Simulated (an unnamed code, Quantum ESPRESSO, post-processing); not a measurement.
# Tuning the work function of Rh(100), part 9 of 9

Which overlayers raise and which lower the work function of Rh(100), and does electronegativity predict it?

Quantum ESPRESSO 7.5; plane-wave DFT, PBEsol, GBRV ultrasoft pseudopotentials; geometry by the unnamed code with PAW datasets.

So far. Step 14 (Self-consistent run, Pd overlayer): The covered face stands at 5.12 eV against 5.25 eV when clean. Step 14 (Self-consistent run, Pd overlayer): Inside the slab this potential holds the local part of the pseudopotentials, which can be repulsive at the nuclei; only its value in the vacuum has a meaning of its own.

### 15. Projections on atomic orbitals, Pd overlayer

The input, Pd.pdos.in:

```
&projwfc
  prefix = 'Pd.esm'
  outdir = './out'
  filpdos = 'Pd.pdos'
  Emin = -13.163
  Emax = -1.163
  DeltaE = 0.1
  ngauss = 0
  degauss = 0.01
/
```

Launch:

```sh
> OMP_NUM_THREADS=1 mpirun -n 4 projwfc.x -in Pd.pdos.in > Pd.pdos.out
```

Output:

```text
[banner, memory and clock lines left out]
Program PROJWFC v.7.5 starts

          URL

     ./out/Pd.esm.save/

     IMPORTANT: XC functional enforced from input :
     Exchange-correlation= PBESOL
                           (   1   4  10   8   0   0   0)
     Any further DFT definition will be discarded
     Please, verify this is what you really want

     negative rho (up, down):  3.604E-01 0.000E+00

     Gaussian broadening (read from input): ngauss,degauss=   0    0.010000

     Calling projwave ....
     one sub-group per band group will be used

     linear algebra parallelized on   4 procs

  Problem Sizes
  natomwfc =           72
  nx       =           36
  nbnd     =           55
  nkstot   =           21
  npwx     =         1391
  nkb      =          133

     Atomic states used for projection
     (read from pseudopotential files):

     state #   1: atom   1 (Rh ), wfc  1 (l=1 m= 1)
     state #   2: atom   1 (Rh ), wfc  1 (l=1 m= 2)
     state #   3: atom   1 (Rh ), wfc  1 (l=1 m= 3)
     state #   4: atom   1 (Rh ), wfc  2 (l=2 m= 1)
     state #   5: atom   1 (Rh ), wfc  2 (l=2 m= 2)
     state #   6: atom   1 (Rh ), wfc  2 (l=2 m= 3)
     state #   7: atom   1 (Rh ), wfc  2 (l=2 m= 4)
     state #   8: atom   1 (Rh ), wfc  2 (l=2 m= 5)
     state #   9: atom   1 (Rh ), wfc  3 (l=0 m= 1)
     state #  10: atom   1 (Rh ), wfc  4 (l=1 m= 1)
     state #  11: atom   1 (Rh ), wfc  4 (l=1 m= 2)
     state #  12: atom   1 (Rh ), wfc  4 (l=1 m= 3)
     state #  13: atom   2 (Rh ), wfc  1 (l=1 m= 1)
     state #  14: atom   2 (Rh ), wfc  1 (l=1 m= 2)
     state #  15: atom   2 (Rh ), wfc  1 (l=1 m= 3)
     state #  16: atom   2 (Rh ), wfc  2 (l=2 m= 1)
     state #  17: atom   2 (Rh ), wfc  2 (l=2 m= 2)
     state #  18: atom   2 (Rh ), wfc  2 (l=2 m= 3)
     state #  19: atom   2 (Rh ), wfc  2 (l=2 m= 4)
     state #  20: atom   2 (Rh ), wfc  2 (l=2 m= 5)
     state #  21: atom   2 (Rh ), wfc  3 (l=0 m= 1)
     state #  22: atom   2 (Rh ), wfc  4 (l=1 m= 1)
     state #  23: atom   2 (Rh ), wfc  4 (l=1 m= 2)
     state #  24: atom   2 (Rh ), wfc  4 (l=1 m= 3)
     state #  25: atom   3 (Rh ), wfc  1 (l=1 m= 1)
     state #  26: atom   3 (Rh ), wfc  1 (l=1 m= 2)
     state #  27: atom   3 (Rh ), wfc  1 (l=1 m= 3)
     state #  28: atom   3 (Rh ), wfc  2 (l=2 m= 1)
     state #  29: atom   3 (Rh ), wfc  2 (l=2 m= 2)
     state #  30: atom   3 (Rh ), wfc  2 (l=2 m= 3)
     state #  31: atom   3 (Rh ), wfc  2 (l=2 m= 4)
     state #  32: atom   3 (Rh ), wfc  2 (l=2 m= 5)
     state #  33: atom   3 (Rh ), wfc  3 (l=0 m= 1)
     state #  34: atom   3 (Rh ), wfc  4 (l=1 m= 1)
     state #  35: atom   3 (Rh ), wfc  4 (l=1 m= 2)
     state #  36: atom   3 (Rh ), wfc  4 (l=1 m= 3)
     state #  37: atom   4 (Rh ), wfc  1 (l=1 m= 1)
     state #  38: atom   4 (Rh ), wfc  1 (l=1 m= 2)
     state #  39: atom   4 (Rh ), wfc  1 (l=1 m= 3)
     state #  40: atom   4 (Rh ), wfc  2 (l=2 m= 1)
     state #  41: atom   4 (Rh ), wfc  2 (l=2 m= 2)
     state #  42: atom   4 (Rh ), wfc  2 (l=2 m= 3)
     state #  43: atom   4 (Rh ), wfc  2 (l=2 m= 4)
     state #  44: atom   4 (Rh ), wfc  2 (l=2 m= 5)
     state #  45: atom   4 (Rh ), wfc  3 (l=0 m= 1)
     state #  46: atom   4 (Rh ), wfc  4 (l=1 m= 1)
     state #  47: atom   4 (Rh ), wfc  4 (l=1 m= 2)
     state #  48: atom   4 (Rh ), wfc  4 (l=1 m= 3)
     state #  49: atom   5 (Rh ), wfc  1 (l=1 m= 1)
     state #  50: atom   5 (Rh ), wfc  1 (l=1 m= 2)
     state #  51: atom   5 (Rh ), wfc  1 (l=1 m= 3)
     state #  52: atom   5 (Rh ), wfc  2 (l=2 m= 1)
     state #  53: atom   5 (Rh ), wfc  2 (l=2 m= 2)
     state #  54: atom   5 (Rh ), wfc  2 (l=2 m= 3)
     state #  55: atom   5 (Rh ), wfc  2 (l=2 m= 4)
     state #  56: atom   5 (Rh ), wfc  2 (l=2 m= 5)
     state #  57: atom   5 (Rh ), wfc  3 (l=0 m= 1)
     state #  58: atom   5 (Rh ), wfc  4 (l=1 m= 1)
     state #  59: atom   5 (Rh ), wfc  4 (l=1 m= 2)
     state #  60: atom   5 (Rh ), wfc  4 (l=1 m= 3)
     state #  61: atom   6 (Pd ), wfc  1 (l=1 m= 1)
     state #  62: atom   6 (Pd ), wfc  1 (l=1 m= 2)
     state #  63: atom   6 (Pd ), wfc  1 (l=1 m= 3)
     state #  64: atom   6 (Pd ), wfc  2 (l=2 m= 1)
     state #  65: atom   6 (Pd ), wfc  2 (l=2 m= 2)
     state #  66: atom   6 (Pd ), wfc  2 (l=2 m= 3)
     state #  67: atom   6 (Pd ), wfc  2 (l=2 m= 4)
     state #  68: atom   6 (Pd ), wfc  2 (l=2 m= 5)
     state #  69: atom   6 (Pd ), wfc  3 (l=0 m= 1)
     state #  70: atom   6 (Pd ), wfc  4 (l=1 m= 1)
     state #  71: atom   6 (Pd ), wfc  4 (l=1 m= 2)
     state #  72: atom   6 (Pd ), wfc  4 (l=1 m= 3)

[... projections of each state ...]
Lowdin Charges:

     Atom #   1: total charge =  14.9591, s =  0.3402,
     Atom #   1: total charge =  14.9591, p =  6.7359, pz=  2.1757, px=  2.2801, py=  2.2801,
     Atom #   1: total charge =  14.9591, d =  7.8831, dz2=  1.6774, dxz=  1.5693, dyz=  1.5693, dx2-y2=  1.5061, dxy=  1.5610,
     Atom #   2: total charge =  15.0124, s =  0.2971,
     Atom #   2: total charge =  15.0124, p =  6.9667, pz=  2.3362, px=  2.3152, py=  2.3152,
     Atom #   2: total charge =  15.0124, d =  7.7486, dz2=  1.6694, dxz=  1.4672, dyz=  1.4672, dx2-y2=  1.5287, dxy=  1.6161,
     Atom #   3: total charge =  14.9896, s =  0.2908,
     Atom #   3: total charge =  14.9896, p =  6.9311, pz=  2.3119, px=  2.3096, py=  2.3096,
     Atom #   3: total charge =  14.9896, d =  7.7677, dz2=  1.6332, dxz=  1.4985, dyz=  1.4985, dx2-y2=  1.4767, dxy=  1.6608,
     Atom #   4: total charge =  14.9757, s =  0.2911,
     Atom #   4: total charge =  14.9757, p =  6.9330, pz=  2.3122, px=  2.3104, py=  2.3104,
     Atom #   4: total charge =  14.9757, d =  7.7516, dz2=  1.6509, dxz=  1.4821, dyz=  1.4821, dx2-y2=  1.4952, dxy=  1.6413,
     Atom #   5: total charge =  14.9830, s =  0.2844,
     Atom #   5: total charge =  14.9830, p =  6.9179, pz=  2.3225, px=  2.2977, py=  2.2977,
     Atom #   5: total charge =  14.9830, d =  7.7807, dz2=  1.6798, dxz=  1.4715, dyz=  1.4715, dx2-y2=  1.5162, dxy=  1.6418,
     Atom #   6: total charge =  16.0062, s =  0.3304,
     Atom #   6: total charge =  16.0062, p =  6.6644, pz=  2.1426, px=  2.2609, py=  2.2609,
     Atom #   6: total charge =  16.0062, d =  9.0114, dz2=  1.8585, dxz=  1.8059, dyz=  1.8059, dx2-y2=  1.7009, dxy=  1.8402,
     Spilling Parameter:   0.0008

Note: The following floating-point exceptions are signalling: IEEE_DIVIDE_BY_ZERO IEEE_UNDERFLOW_FLAG
Note: The following floating-point exceptions are signalling: IEEE_DIVIDE_BY_ZERO IEEE_UNDERFLOW_FLAG
Note: The following floating-point exceptions are signalling: IEEE_DIVIDE_BY_ZERO IEEE_UNDERFLOW_FLAG
Note: The following floating-point exceptions are signalling: IEEE_DIVIDE_BY_ZERO IEEE_UNDERFLOW_FLAG
```

Read from the output:

| Item | Value |
| --- | --- |
| spilling of the projection | 8.00e-4 |

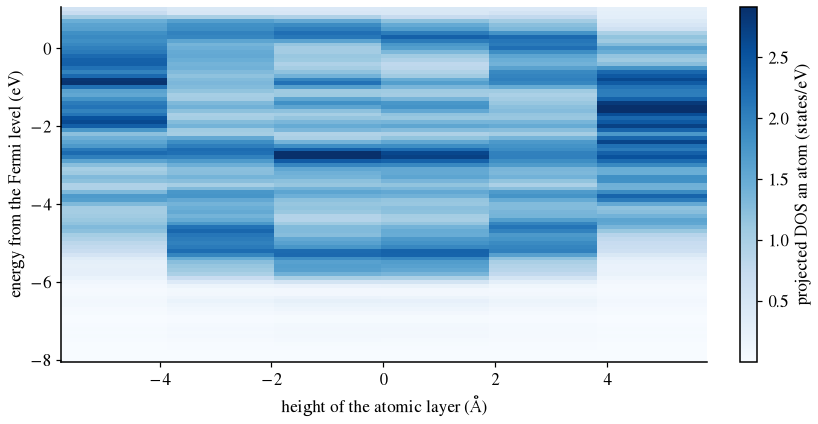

Projected DOS an atom over height of the atomic layer and energy from the Fermi level. Columns are the atomic layers from the bottom up.

The atomic orbitals miss 0.1 % of the occupied states; for empty states the projections can miss much more.

### 16. The series side by side

Against the clean face, with Pauling's electronegativity for orientation:

| overlayer | electronegativity | height over the top plane (Å) | change of work function (eV) | step from the unnamed code's dipole (eV) |
| --- | --- | --- | --- | --- |
| Ag | 1.93 | 2.17 | -0.59 | -0.61 |
| Au | 2.54 | 2.18 | +0.14 | +0.11 |
| Pd | 2.2 | 1.98 | -0.13 | -0.12 |

All levels:

| level | covered face (eV) | bare face (eV) | unnamed code, covered face (eV) | dipole by the unnamed code (e Å) | CPU time (s) |
| --- | --- | --- | --- | --- | --- |
| clean | 5.25 | 5.217 | 5.082 | -0.001068 | 328.1 |
| Cu | - | - | 4.449 | 0.02517 | 2606 |
| Ag | 4.658 | 5.218 | 4.489 | 0.02327 | 776.3 |
| Au | 5.391 | 5.22 | 5.206 | -0.005328 | 3180 |
| Pd | 5.117 | 5.21 | 4.976 | 0.00389 | 730.7 |

### 17. Worked from the printed numbers

Under Ag the faces differ by -0.56 eV. By the Helmholtz relation p = −Δφ A/180.95 = +0.0223 e Å a cell, or +0.11 D; the unnamed code's dipole is +0.0233 e Å.

### 18. What came out

| Quantity | Value |
| --- | --- |
| work function of the clean face | 5.25 eV |
| change under Ag | -0.59 eV |
| change under Au | +0.14 eV |
| change under Pd | -0.13 eV |

What this shows: On a clean face of 5.25 eV the changes run from -0.59 eV (Ag) to +0.14 eV (Au) (PBEsol, GBRV ultrasoft). The changes follow electronegativity: the more electronegative the overlayer, the higher the work function. Of 4 overlayers planned, 3 are shown; the others were not run or did not converge. The bare face moves by 0.01 eV over the row; it should not move at all, so the changes above are uncertain by about as much. Full 1×1 monolayers on one site are model structures; at this coverage neighbours depolarise each other, and real layers may take other sites or reconstruct. The upper layers were relaxed under PBE at the tabulated lattice constant. Spin-orbit coupling is left out; depending on the atoms that carry the levels of interest, it can split and shift them by tenths of an eV to an eV or more.

Computed beside measured:

```
                             quantity  measured  PBEsol, GBRV ultrasoft, clean
work function (clean (100) face) (eV)       5.3                5.25 (-0.05 eV)
```

Measured values from arxiv:1902.07811 (2019).

How well it matches: The work function is off by -0.05 eV: good agreement. The grades are ours: good and fair within 3 and 7 % for the work function. Other measurements of the same face can differ from the value quoted by 0.1 to 0.2 eV.

[Logs are printed without paths, hosts, clocks, repeated set-up lines and the standing remarks that a program may print on its own settings, such as how far it seeks lower states.]

[Hosts, paths, dates, database ids (printed as entryN), source tags and the programs' standing remarks are cut or masked in the printed files.]

[Maps of the electrostatic potential energy from the unnamed code leave out the sawtooth potential of an applied field or a dipole correction, so their vacuum need not be flat; planar profiles and work functions include it.]
